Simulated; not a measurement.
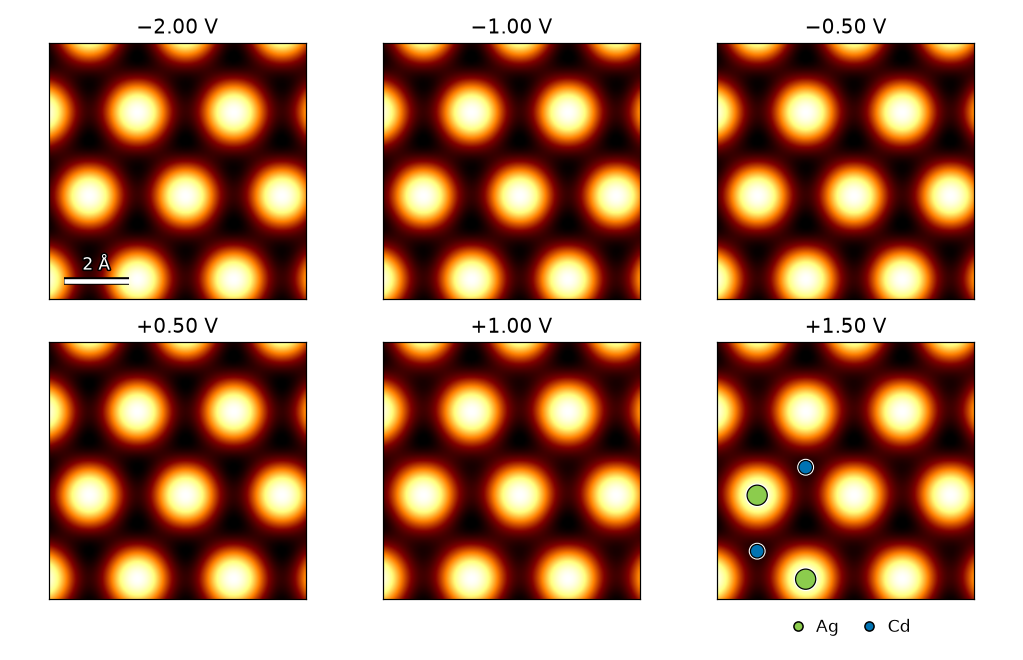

Constant-height images of CdAg(001) (R-3m bulk, the cell from a database of computed structures, not from a measurement, 5 atomic planes (those closer than 0.6 Å count as one), 10 Å, Ag-terminated, slab composition Ag3Cd2) at 6 sample biases, each on its own colour scale; the last has the atoms seen from above drawn over one corner (deeper ones smaller).

Tersoff–Hamann simulation (s-wave tip); biases are sample biases. Bias windows are sharp sums over the levels of the k mesh.

Level of theory: DFT PBE, scalar-relativistic, plane waves, PAW. Cutoff 420 eV, 21 × 21 k-points, Gaussian smearing 0.1 eV, dipole correction. The slab is a cut without reconstruction beyond its cell, at the source's lattice constants, with its lower half held fixed and the rest relaxed. No spin polarisation. The run couldn't confirm all of its levels under its output density. The run warns that the functional's potential is rough in the thin density of the vacuum, where the tip is; weak contrasts and barriers may feel it.

Question: How do the images change with bias?

Answer:
```json
{"bias": "−2.00 V", "height (Å)": "3.0", "bright/dark": "1.1", "brightest over": "top Ag atoms"}
{"bias": "−1.00 V", "height (Å)": "3.0", "bright/dark": "1.1", "brightest over": "top Ag atoms"}
{"bias": "−0.50 V", "height (Å)": "3.0", "bright/dark": "1.1", "brightest over": "top Ag atoms"}
{"bias": "+0.50 V", "height (Å)": "3.0", "bright/dark": "1.1", "brightest over": "top Ag atoms"}
{"bias": "+1.00 V", "height (Å)": "3.0", "bright/dark": "1.1", "brightest over": "top Ag atoms"}
{"bias": "+1.50 V", "height (Å)": "3.0", "bright/dark": "1.1", "brightest over": "top Ag atoms"}
```

The slab has states at the Fermi level, so this model gives a current down to small biases. Its work function (top face) is 4.51 eV.

The weakest contrasts here depend on the k mesh and on the tip.

Run times: of two timed runs behind this (inputs of 5 atoms), the shorter took 80 s of wall time and the longer 2.1 min, on one thread of Arm Neoverse N1. Among them: PBE relaxation, 80 s. Launch command: `dft run input.yaml --threads 1 --pin off --max-ram 2211MiB --backend cpu --events-out ev --progress --plain --runs-dir out`. The hosts were shared with other jobs. The program was a development build.
